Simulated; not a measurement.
**RuSiH₂+ (doublet): PBE, r2SCAN, PBE0, B3LYP, wB97M-V, B2PLYP over vertical gaps between states and displaced geometries, def2-SVP**

Aim: run RuSiH₂+ (doublet) with these functionals over vertical gaps between states and displaced geometries, and hold them against the top wave-function level at the same points.

Program: an electronic-structure code, Gaussian basis. Level of theory: def2-SVP, all electrons in the functionals, frozen cores in the correlation of double hybrids and RPA. These are calculated values, not measurements.

To be run: PBE, r2SCAN, PBE0, B3LYP, wB97M-V, B2PLYP, at charge 1, doublet; charge 1, quartet; displaced geometry v1; displaced geometry v2.

13 further runs of the same task are left out: 5 that didn't finish, 8 set aside as unsound or not needed.

## 1. What is computed

The geometry is a PBE0/def2-TZVP stationary point (not a proven minimum). No spin-orbit coupling is included. Elements past krypton take def2 core potentials.

4 atoms, charge 1, spin multiplicity 2.

Atoms are counted from 1 here; the program's logs count them from 0.

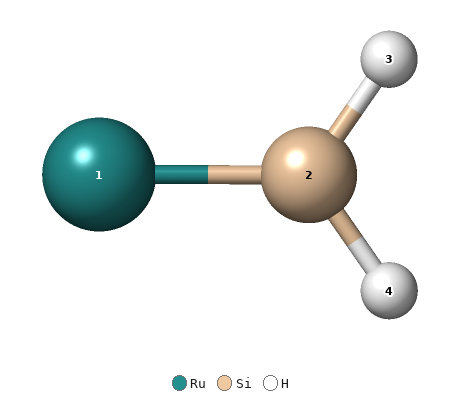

The structure; ruthenium teal, silicon light orange, hydrogen white; atoms are numbered from 1 in the order of the file.

As a file:

```
Ru    0.0000    0.0000    0.5196
Si    0.0000    0.0000   -1.6878
H     0.0000    1.2223   -2.5338
H     0.0000   -1.2223   -2.5338
```

No dispersion term is added; wB97M-V holds VV10 nonlocal correlation. B3LYP takes the VWN-RPA correlation.

The geometry shown and the zero of energy belong to the point charge 1, doublet. The yardstick, UCCSD(T), and other wave-function levels (R restricted, U unrestricted, valence and pair active spaces) come from earlier runs.

## 2. PBE, charge 1, doublet

in.yaml

```yaml
crystal:
  periodic: [false, false, false]
  atoms:
    - {symbol: Ru, position_ang: [0.000000, 0.000000, 0.519558]}
    - {symbol: Si, position_ang: [0.000000, 0.000000, -1.687844]}
    - {symbol: H, position_ang: [0.000000, 1.222304, -2.533795]}
    - {symbol: H, position_ang: [0.000000, -1.222304, -2.533795]}
basis:
  gaussian: {orbitals: def2-SVP}
total_charge: 1
magnetization: {spin_polarized: true, initial_magnetization: 1}
hamiltonian: {xc: {name: PBE}}
output: {orbitals: {seedname: orbitals}}
```

Command:

```sh
> dft run in.yaml --threads 1 --pin off --events-out ev --progress --plain --max-ram 2393MiB
```

The log of the run (excerpt; [...] marks lines left out):

```text
Functional definition: PBE
  name "PBE"
  cite "Perdew, Burke & Ernzerhof, Phys. Rev. Lett. 77, 3865 (1996) doi:10.1103/PhysRevLett.77.3865"
  parent pbe
[...]
611 factors; their error is unknown
[...]
mean field -10476.02422535 eV, -384.9867893773 hartree, gradient 6.6e-6 eV, S^2 1.456923; 12 other end points of the search recorded, 0 dependent functions left out
reference -10476.02426290 eV, -384.9867907572 hartree; 16, 15 occupied and 43, 44 virtual orbitals, 611 factors
Total energy: -10476.02426290 eV, -384.9867907572 hartree
```

Run time: 62 s. Hardware: 1 thread of Arm Neoverse V1, shared host.

From the report: ⟨S²⟩ of the determinant 1.457 (pure doublet: 0.75). The determinant is far from a pure spin state, so its energy mixes those of several spin states (harmless only where they are near-degenerate, as at dissociation).

## 3. PBE, charge 1, quartet

Edit in.yaml of step 2 so:

```diff
@@ -10,3 +10,3 @@
 total_charge: 1
-magnetization: {spin_polarized: true, initial_magnetization: 1}
+magnetization: {spin_polarized: true, initial_magnetization: 3}
 hamiltonian: {xc: {name: PBE}}
```

The command is unchanged.

The log of the run (excerpt; [...] marks lines left out):

```text
Functional definition: PBE
  name "PBE"
  cite "Perdew, Burke & Ernzerhof, Phys. Rev. Lett. 77, 3865 (1996) doi:10.1103/PhysRevLett.77.3865"
  parent pbe
[...]
611 factors; their error is unknown
[...]
mean field -10476.42240620 eV, -385.0014222539 hartree, gradient 3.9e-6 eV, S^2 3.780931; 15 other end points of the search recorded, 0 dependent functions left out
reference -10476.42244865 eV, -385.0014238137 hartree; 17, 14 occupied and 42, 45 virtual orbitals, 611 factors
Total energy: -10476.42244865 eV, -385.0014238137 hartree
```

It took 23 s on 1 thread of Arm Neoverse V1, shared host.

From the report: ⟨S²⟩ of the determinant 3.781 (pure quartet: 3.75).

From charge 1, doublet: -0.398 eV.

## 4. PBE, displaced geometry v1

in.yaml

```yaml
crystal:
  periodic: [false, false, false]
  atoms:
    - {symbol: Ru, position_ang: [0.000244, 0.003276, 0.522544]}
    - {symbol: Si, position_ang: [-0.000589, -0.012867, -1.696011]}
    - {symbol: H, position_ang: [0.047375, 1.268747, -2.584576]}
    - {symbol: H, position_ang: [-0.055402, -1.238675, -2.554773]}
basis:
  gaussian: {orbitals: def2-SVP}
total_charge: 1
magnetization: {spin_polarized: true, initial_magnetization: 1}
hamiltonian: {xc: {name: PBE}}
output: {orbitals: {seedname: orbitals}}
```

The command is unchanged.

The log of the run (excerpt; [...] marks lines left out):

```text
Functional definition: PBE
  name "PBE"
  cite "Perdew, Burke & Ernzerhof, Phys. Rev. Lett. 77, 3865 (1996) doi:10.1103/PhysRevLett.77.3865"
  parent pbe
[...]
611 factors; their error is unknown
[...]
mean field -10476.00900819 eV, -384.9862301570 hartree, gradient 7.7e-6 eV, S^2 1.459552; 10 other end points of the search recorded, 0 dependent functions left out
reference -10476.00904574 eV, -384.9862315371 hartree; 16, 15 occupied and 43, 44 virtual orbitals, 611 factors
Total energy: -10476.00904574 eV, -384.9862315371 hartree
```

Run time: 55 s. Hardware: 1 thread of Arm Neoverse V1, shared host.

From the report: ⟨S²⟩ of the determinant 1.460 (pure doublet: 0.75). The determinant is far from a pure spin state, so its energy mixes those of several spin states (harmless only where they are near-degenerate, as at dissociation).

From charge 1, doublet: +0.015 eV.

## 5. PBE, displaced geometry v2

in.yaml

```yaml
crystal:
  periodic: [false, false, false]
  atoms:
    - {symbol: Ru, position_ang: [0.036019, -0.000999, 0.516884]}
    - {symbol: Si, position_ang: [-0.128855, 0.007375, -1.678925]}
    - {symbol: H, position_ang: [-0.052234, 1.197255, -2.533056]}
    - {symbol: H, position_ang: [0.030874, -1.302622, -2.514842]}
basis:
  gaussian: {orbitals: def2-SVP}
total_charge: 1
magnetization: {spin_polarized: true, initial_magnetization: 1}
hamiltonian: {xc: {name: PBE}}
output: {orbitals: {seedname: orbitals}}
```

Launched as before.

The log of the run (excerpt; [...] marks lines left out):

```text
Functional definition: PBE
  name "PBE"
  cite "Perdew, Burke & Ernzerhof, Phys. Rev. Lett. 77, 3865 (1996) doi:10.1103/PhysRevLett.77.3865"
  parent pbe
[...]
611 factors; their error is unknown
[...]
mean field -10475.96218769 eV, -384.9845095353 hartree, gradient 3.8e-6 eV, S^2 1.449380; 8 other end points of the search recorded, 0 dependent functions left out
reference -10475.96222534 eV, -384.9845109192 hartree; 16, 15 occupied and 43, 44 virtual orbitals, 611 factors
Total energy: -10475.96222534 eV, -384.9845109192 hartree
```

Wall time 43 s (1 thread of Arm Neoverse V1, shared host).

From the report: ⟨S²⟩ of the determinant 1.449 (pure doublet: 0.75). The determinant is far from a pure spin state, so its energy mixes those of several spin states (harmless only where they are near-degenerate, as at dissociation).

From charge 1, doublet: +0.062 eV.

## 6. r2SCAN, charge 1, doublet

in.yaml

```yaml
crystal:
  periodic: [false, false, false]
  atoms:
    - {symbol: Ru, position_ang: [0.000000, 0.000000, 0.519558]}
    - {symbol: Si, position_ang: [0.000000, 0.000000, -1.687844]}
    - {symbol: H, position_ang: [0.000000, 1.222304, -2.533795]}
    - {symbol: H, position_ang: [0.000000, -1.222304, -2.533795]}
basis:
  gaussian: {orbitals: def2-SVP}
total_charge: 1
magnetization: {spin_polarized: true, initial_magnetization: 1}
hamiltonian: {xc: {name: r2SCAN}}
output: {forces: true}
```

Launched as before.

The log of the run:

```text
Functional definition: r2SCAN
  name "r2SCAN"
  cite "Furness, Kaplan, Ning, Perdew & Sun, J. Phys. Chem. Lett. 11, 8208 (2020) doi:10.1021/acs.jpclett.0c02405"
  cite "Furness, Kaplan, Ning, Perdew & Sun, J. Phys. Chem. Lett. 11, 9248 (2020) doi:10.1021/acs.jpclett.0c03077"
  parent r2scan
  parameter k0 = 0.174
  parameter k1 = 0.065
  parameter a1 = 4.9479
  exchange = r2scan_x(k0 = k0, k1 = k1, a1 = a1)
  correlation = r2scan_c
611 factors; their error is unknown
mean field evaluation 1: about -10436.1383 eV, gradient 8.1e1 eV
mean field evaluation 2: about -10048.7827 eV, gradient 1.9e2 eV
mean field evaluation 4: about -10477.3796 eV, gradient 1.7e1 eV
mean field evaluation 8: about -10479.4501 eV, gradient 2.1e-1 eV
mean field evaluation 16: about -10479.4113 eV, gradient 2.1e-2 eV
mean field evaluation 32: about -10479.7938 eV, gradient 3.5e-2 eV
mean field evaluation 64: about -10478.3424 eV, gradient 6.3e0 eV
mean field evaluation 96: about -10479.7725 eV, gradient 3.7e-1 eV
mean field evaluation 128: about -10479.1687 eV, gradient 5.8e-1 eV
mean field evaluation 160: about -10479.7951 eV, gradient 2.9e-2 eV
mean field evaluation 192: about -10479.7630 eV, gradient 2.0e-2 eV
mean field evaluation 224: about -10479.7805 eV, gradient 3.7e-1 eV
mean field -10479.79404340 eV, -385.1253276355 hartree, gradient 4.2e-6 eV, S^2 1.547071; 16 other end points of the search recorded, 0 dependent functions left out
the calculation of the forces begins
reference -10479.79405569 eV, -385.1253280871 hartree; 16, 15 occupied and 43, 44 virtual orbitals, 611 factors
Total energy: -10479.79405569 eV, -385.1253280871 hartree
Atom 0 at     0.000000     0.000000     0.519558 Å, force    -0.000000    -0.000000     0.058960 eV/Å
Atom 1 at     0.000000     0.000000    -1.687844 Å, force     0.000000     0.000000     0.000388 eV/Å
Atom 2 at     0.000000     1.222304    -2.533795 Å, force    -0.000000     0.136814    -0.029674 eV/Å
Atom 3 at     0.000000    -1.222304    -2.533795 Å, force    -0.000000    -0.136814    -0.029674 eV/Å
Dipole moment:    -0.000000     0.000000    -0.089897 e Å
```

It took 2 min on 1 thread of Arm Neoverse V1, shared host.

From the report: ⟨S²⟩ of the determinant 1.547 (pure doublet: 0.75). The determinant is far from a pure spin state, so its energy mixes those of several spin states (harmless only where they are near-degenerate, as at dissociation).

## 7. r2SCAN, charge 1, quartet

Edit in.yaml of step 6 so:

```diff
@@ -10,4 +10,3 @@
 total_charge: 1
-magnetization: {spin_polarized: true, initial_magnetization: 1}
+magnetization: {spin_polarized: true, initial_magnetization: 3}
 hamiltonian: {xc: {name: r2SCAN}}
-output: {forces: true}
```

Same command.

The log of the run (excerpt; [...] marks lines left out):

```text
Functional definition: r2SCAN
  name "r2SCAN"
  cite "Furness, Kaplan, Ning, Perdew & Sun, J. Phys. Chem. Lett. 11, 8208 (2020) doi:10.1021/acs.jpclett.0c02405"
  cite "Furness, Kaplan, Ning, Perdew & Sun, J. Phys. Chem. Lett. 11, 9248 (2020) doi:10.1021/acs.jpclett.0c03077"
  parent r2scan
[...]
611 factors; their error is unknown
[...]
mean field -10480.37231644 eV, -385.1465787778 hartree, gradient 4.4e-6 eV, S^2 3.799929; 10 other end points of the search recorded, 0 dependent functions left out
reference -10480.37233015 eV, -385.1465792816 hartree; 17, 14 occupied and 42, 45 virtual orbitals, 611 factors
Total energy: -10480.37233015 eV, -385.1465792816 hartree
```

It took 40 s on 1 thread of Arm Neoverse V1, shared host.

From the report: ⟨S²⟩ of the determinant 3.800 (pure quartet: 3.75).

From charge 1, doublet: -0.578 eV.

## 8. r2SCAN, displaced geometry v1

in.yaml

```yaml
crystal:
  periodic: [false, false, false]
  atoms:
    - {symbol: Ru, position_ang: [0.000244, 0.003276, 0.522544]}
    - {symbol: Si, position_ang: [-0.000589, -0.012867, -1.696011]}
    - {symbol: H, position_ang: [0.047375, 1.268747, -2.584576]}
    - {symbol: H, position_ang: [-0.055402, -1.238675, -2.554773]}
basis:
  gaussian: {orbitals: def2-SVP}
total_charge: 1
magnetization: {spin_polarized: true, initial_magnetization: 1}
hamiltonian: {xc: {name: r2SCAN}}
```

Same command.

The log of the run (excerpt; [...] marks lines left out):

```text
Functional definition: r2SCAN
  name "r2SCAN"
  cite "Furness, Kaplan, Ning, Perdew & Sun, J. Phys. Chem. Lett. 11, 8208 (2020) doi:10.1021/acs.jpclett.0c02405"
  cite "Furness, Kaplan, Ning, Perdew & Sun, J. Phys. Chem. Lett. 11, 9248 (2020) doi:10.1021/acs.jpclett.0c03077"
  parent r2scan
[...]
611 factors; their error is unknown
[...]
mean field -10479.75810586 eV, -385.1240069551 hartree, gradient 1.5e-6 eV, S^2 1.548691; 10 other end points of the search recorded, 0 dependent functions left out
reference -10479.75811814 eV, -385.1240074065 hartree; 16, 15 occupied and 43, 44 virtual orbitals, 611 factors
Total energy: -10479.75811814 eV, -385.1240074065 hartree
```

Run time: 63 s. Hardware: 1 thread of Arm Neoverse V1, shared host.

From the report: ⟨S²⟩ of the determinant 1.549 (pure doublet: 0.75). The determinant is far from a pure spin state, so its energy mixes those of several spin states (harmless only where they are near-degenerate, as at dissociation).

From charge 1, doublet: +0.036 eV.

## 9. r2SCAN, displaced geometry v2

in.yaml

```yaml
crystal:
  periodic: [false, false, false]
  atoms:
    - {symbol: Ru, position_ang: [0.036019, -0.000999, 0.516884]}
    - {symbol: Si, position_ang: [-0.128855, 0.007375, -1.678925]}
    - {symbol: H, position_ang: [-0.052234, 1.197255, -2.533056]}
    - {symbol: H, position_ang: [0.030874, -1.302622, -2.514842]}
basis:
  gaussian: {orbitals: def2-SVP}
total_charge: 1
magnetization: {spin_polarized: true, initial_magnetization: 1}
hamiltonian: {xc: {name: r2SCAN}}
output: {forces: true}
```

The command is unchanged.

The log of the run:

```text
Functional definition: r2SCAN
  name "r2SCAN"
  cite "Furness, Kaplan, Ning, Perdew & Sun, J. Phys. Chem. Lett. 11, 8208 (2020) doi:10.1021/acs.jpclett.0c02405"
  cite "Furness, Kaplan, Ning, Perdew & Sun, J. Phys. Chem. Lett. 11, 9248 (2020) doi:10.1021/acs.jpclett.0c03077"
  parent r2scan
  parameter k0 = 0.174
  parameter k1 = 0.065
  parameter a1 = 4.9479
  exchange = r2scan_x(k0 = k0, k1 = k1, a1 = a1)
  correlation = r2scan_c
611 factors; their error is unknown
mean field evaluation 1: about -10434.5395 eV, gradient 8.1e1 eV
mean field evaluation 2: about -10044.9965 eV, gradient 1.9e2 eV
mean field evaluation 4: about -10477.2301 eV, gradient 1.7e1 eV
mean field evaluation 8: about -10479.5789 eV, gradient 2.5e0 eV
mean field evaluation 16: about -10479.6991 eV, gradient 1.7e-1 eV
mean field evaluation 32: about -10479.7151 eV, gradient 8.0e-4 eV
mean field evaluation 64: about -10479.7087 eV, gradient 1.3e-1 eV
mean field evaluation 96: about -10479.7139 eV, gradient 1.7e-1 eV
mean field -10479.71510617 eV, -385.1224267456 hartree, gradient 5.4e-9 eV, S^2 1.541947; 10 other end points of the search recorded, 0 dependent functions left out
the calculation of the forces begins
reference -10479.71511839 eV, -385.1224271948 hartree; 16, 15 occupied and 43, 44 virtual orbitals, 611 factors
Total energy: -10479.71511839 eV, -385.1224271948 hartree
Atom 0 at     0.036019    -0.000999     0.516884 Å, force    -0.140834     0.015893     0.146151 eV/Å
Atom 1 at    -0.128855     0.007375    -1.678925 Å, force     0.610697    -1.293829    -0.388023 eV/Å
Atom 2 at    -0.052234     1.197255    -2.533056 Å, force    -0.178136     0.425498    -0.289224 eV/Å
Atom 3 at     0.030874    -1.302622    -2.514842 Å, force    -0.291727     0.852438     0.531096 eV/Å
Dipole moment:    -0.024312     0.012401    -0.091626 e Å
```

Run time: 58 s. Hardware: 1 thread of Arm Neoverse V1, shared host.

From the report: ⟨S²⟩ of the determinant 1.542 (pure doublet: 0.75). The determinant is far from a pure spin state, so its energy mixes those of several spin states (harmless only where they are near-degenerate, as at dissociation).

From charge 1, doublet: +0.079 eV.

## 10. PBE0, charge 1, doublet

in.yaml

```yaml
crystal:
  periodic: [false, false, false]
  atoms:
    - {symbol: Ru, position_ang: [0.000000, 0.000000, 0.519558]}
    - {symbol: Si, position_ang: [0.000000, 0.000000, -1.687844]}
    - {symbol: H, position_ang: [0.000000, 1.222304, -2.533795]}
    - {symbol: H, position_ang: [0.000000, -1.222304, -2.533795]}
basis:
  gaussian: {orbitals: def2-SVP}
total_charge: 1
magnetization: {spin_polarized: true, initial_magnetization: 1}
hamiltonian: {xc: {name: PBE0}}
output: {forces: true, orbitals: {seedname: orbitals}}
```

Same command.

The log of the run:

```text
Functional definition: PBE0
  name "PBE0"
  cite "Adamo & Barone, J. Chem. Phys. 110, 6158 (1999) doi:10.1063/1.478522"
  cite "Perdew, Burke & Ernzerhof, Phys. Rev. Lett. 77, 3865 (1996) doi:10.1103/PhysRevLett.77.3865"
  parent pbe
  parameter a = 0.25
  parameter kappa = 0.804
  parameter beta = 0.06672455060314922
  exchange = (1 - a)*pbe_x(kappa = kappa, mu = beta*pi^2/3) + a*exact_x
  correlation = pbe_c(beta = beta)
602 factors; integrals over basis functions are off by at most 1.2e-3 eV
mean field evaluation 1: about -10434.5010 eV, gradient 7.9e1 eV
mean field evaluation 2: about -10059.7022 eV, gradient 1.8e2 eV
mean field evaluation 4: about -10468.7633 eV, gradient 3.0e1 eV
mean field evaluation 8: about -10474.4083 eV, gradient 6.1e-1 eV
mean field evaluation 16: about -10475.1592 eV, gradient 1.2e0 eV
mean field evaluation 32: about -10475.7851 eV, gradient 5.7e-2 eV
mean field evaluation 64: about -10475.7927 eV, gradient 2.6e-9 eV
mean field evaluation 96: about -10475.4735 eV, gradient 1.7e0 eV
mean field evaluation 128: about -10475.7846 eV, gradient 2.4e-2 eV
mean field evaluation 160: about -10475.7917 eV, gradient 3.2e-1 eV
mean field evaluation 192: about -10475.7897 eV, gradient 5.6e-1 eV
mean field evaluation 224: about -10475.7916 eV, gradient 3.6e-2 eV
mean field evaluation 256: about -10475.7835 eV, gradient 6.1e-1 eV
mean field -10475.79273912 eV, -384.9782824152 hartree, gradient 1.3e-9 eV, S^2 1.511772; 11 other end points of the search recorded, 0 dependent functions left out
the calculation of the forces begins
reference -10475.79276647 eV, -384.9782834205 hartree; 16, 15 occupied and 43, 44 virtual orbitals, 602 factors
Total energy: -10475.79276647 eV, -384.9782834205 hartree
Atom 0 at     0.000000     0.000000     0.519558 Å, force    -0.000000     0.000000     0.334691 eV/Å
Atom 1 at     0.000000     0.000000    -1.687844 Å, force     0.000000    -0.000000    -0.190279 eV/Å
Atom 2 at     0.000000     1.222304    -2.533795 Å, force    -0.000000     0.112522    -0.072206 eV/Å
Atom 3 at     0.000000    -1.222304    -2.533795 Å, force    -0.000000    -0.112522    -0.072206 eV/Å
Dipole moment:    -0.000000     0.000000    -0.096887 e Å
```

Run time: 66 s. Hardware: 1 thread of Arm Neoverse V1, shared host.

From the report: ⟨S²⟩ of the determinant 1.512 (pure doublet: 0.75). The determinant is far from a pure spin state, so its energy mixes those of several spin states (harmless only where they are near-degenerate, as at dissociation).

## 11. PBE0, charge 1, quartet

Edit in.yaml of step 10 so:

```diff
@@ -10,4 +10,4 @@
 total_charge: 1
-magnetization: {spin_polarized: true, initial_magnetization: 1}
+magnetization: {spin_polarized: true, initial_magnetization: 3}
 hamiltonian: {xc: {name: PBE0}}
-output: {forces: true, orbitals: {seedname: orbitals}}
+output: {orbitals: {seedname: orbitals}}
```

The command is unchanged.

The log of the run (excerpt; [...] marks lines left out):

```text
Functional definition: PBE0
  name "PBE0"
  cite "Adamo & Barone, J. Chem. Phys. 110, 6158 (1999) doi:10.1063/1.478522"
  cite "Perdew, Burke & Ernzerhof, Phys. Rev. Lett. 77, 3865 (1996) doi:10.1103/PhysRevLett.77.3865"
  parent pbe
[...]
602 factors; integrals over basis functions are off by at most 1.2e-3 eV
[...]
mean field -10476.34016516 eV, -384.9983999514 hartree, gradient 2.2e-6 eV, S^2 3.785824; 4 other end points of the search recorded, 0 dependent functions left out
reference -10476.34019615 eV, -384.9984010901 hartree; 17, 14 occupied and 42, 45 virtual orbitals, 602 factors
Total energy: -10476.34019615 eV, -384.9984010901 hartree
```

Wall time 13 s (1 thread of Arm Neoverse V1, shared host).

From the report: ⟨S²⟩ of the determinant 3.786 (pure quartet: 3.75).

From charge 1, doublet: -0.547 eV.

## 12. PBE0, displaced geometry v1

in.yaml

```yaml
crystal:
  periodic: [false, false, false]
  atoms:
    - {symbol: Ru, position_ang: [0.000244, 0.003276, 0.522544]}
    - {symbol: Si, position_ang: [-0.000589, -0.012867, -1.696011]}
    - {symbol: H, position_ang: [0.047375, 1.268747, -2.584576]}
    - {symbol: H, position_ang: [-0.055402, -1.238675, -2.554773]}
basis:
  gaussian: {orbitals: def2-SVP}
total_charge: 1
magnetization: {spin_polarized: true, initial_magnetization: 1}
hamiltonian: {xc: {name: PBE0}}
output: {orbitals: {seedname: orbitals}}
```

The command is unchanged.

The log of the run (excerpt; [...] marks lines left out):

```text
Functional definition: PBE0
  name "PBE0"
  cite "Adamo & Barone, J. Chem. Phys. 110, 6158 (1999) doi:10.1063/1.478522"
  cite "Perdew, Burke & Ernzerhof, Phys. Rev. Lett. 77, 3865 (1996) doi:10.1103/PhysRevLett.77.3865"
  parent pbe
[...]
603 factors; integrals over basis functions are off by at most 1.1e-3 eV
[...]
mean field -10475.75992009 eV, -384.9770763382 hartree, gradient 7.4e-6 eV, S^2 1.515461; 7 other end points of the search recorded, 0 dependent functions left out
reference -10475.75994746 eV, -384.9770773441 hartree; 16, 15 occupied and 43, 44 virtual orbitals, 603 factors
Total energy: -10475.75994746 eV, -384.9770773441 hartree
```

Wall time 22 s (1 thread of Arm Neoverse V1, shared host).

From the report: ⟨S²⟩ of the determinant 1.515 (pure doublet: 0.75). The determinant is far from a pure spin state, so its energy mixes those of several spin states (harmless only where they are near-degenerate, as at dissociation).

From charge 1, doublet: +0.033 eV.

(Continued in part 2 of 3.)
